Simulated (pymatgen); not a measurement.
# X-ray and neutron powder patterns of CoRh₂S₄

CoRh₂S₄ in the cubic space group Fd3̄m; a = 9.685 Å (computed by DFT). Both patterns were computed from this one structure by kinematic theory, for X-rays of 0.6887 Å and neutrons of 1.225 Å (nuclear scattering alone). The axis d doesn’t depend on the wavelength, so lines of the same planes stand at the same place.

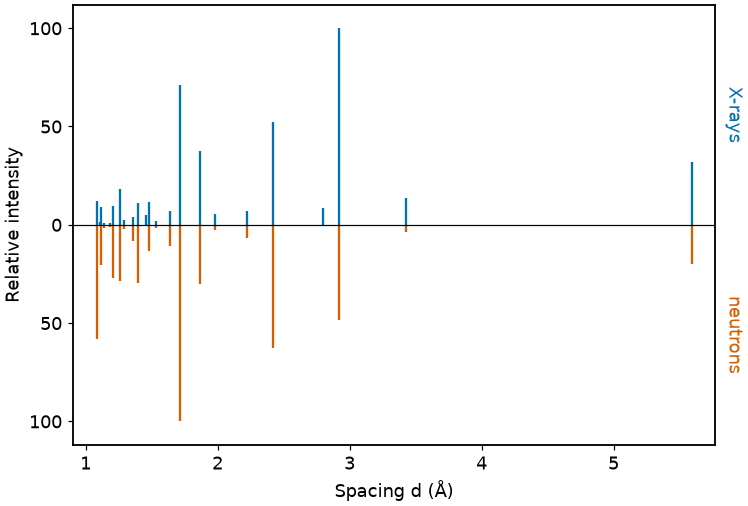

In the range that both cover, (311) (d = 2.920 Å) is the strongest line with X-rays and (440) (d = 1.712 Å) with neutrons. (840) goes from 12 % with X-rays to 58 % with neutrons. (311) goes from 100 % with X-rays to 48 % with neutrons. X-rays scatter from electrons, so Rh with 45 of them outweighs S with 16, and the atoms' scattering falls off towards small d. Neutrons scatter from nuclei, without such a fall-off, and with scattering lengths that have nothing to do with the number of electrons: 5.9 fm for Rh, 2.5 fm for Co and 2.8 fm for S. The X-ray pattern was computed with B factors of 1.1 to 1.4 Å², the neutron pattern with the atoms at rest. Both patterns are scaled to their strongest line in the range shown, and some weak lines are left out. The run says nothing on whether this crystal structure is the stable one.

Run times and hardware (pymatgen, CoRh2S4), all on 1 thread of Arm Neoverse V1, shared host:

| run | wall time |
| --- | --- |
| X-ray powder pattern | 1.6 s |
| neutron powder pattern | 1.6 s |
